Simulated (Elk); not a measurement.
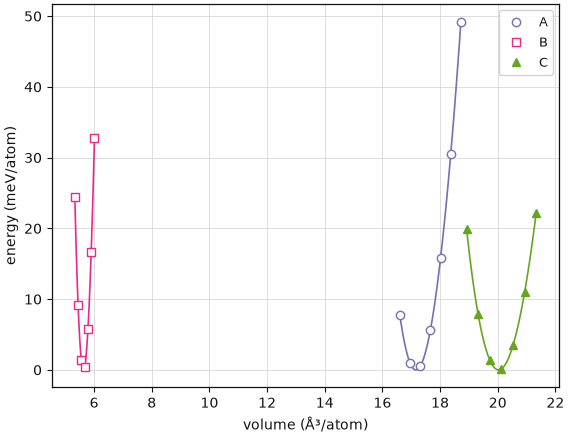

The picture above shows the energy against volume, with one curve for each compound, for C, Si and TiAs (all in space group P6_3/mmc (No. 194)). The labels are replaced by letters.

Computed with Elk 11.2.3 (patched build): all-electron LAPW DFT, no spin polarisation; energies at scaled volumes of the given cell, shape and fractions fixed, counted from the fit's minimum, third-order Birch-Murnaghan fit. Level: PBEsol.

- occupations: Fermi–Dirac
- smearing width: 0.05 eV
- potentials: APW+lo converged

Question: Which letter stands for which compound?

Answer: A: TiAs; B: C; C: Si.

Note: shape and atomic fractions are frozen while scaling, which makes layered, chain and framework solids too stiff.

Time and hardware: 3 timed runs behind this (PBEsol equation of state; inputs of 4 atoms) needed 7.5 to 37 min of wall time each, on 4 to 8 threads of various AMD EPYC, Arm Neoverse and Intel Xeon processors. The hosts were shared, so the times are rough.
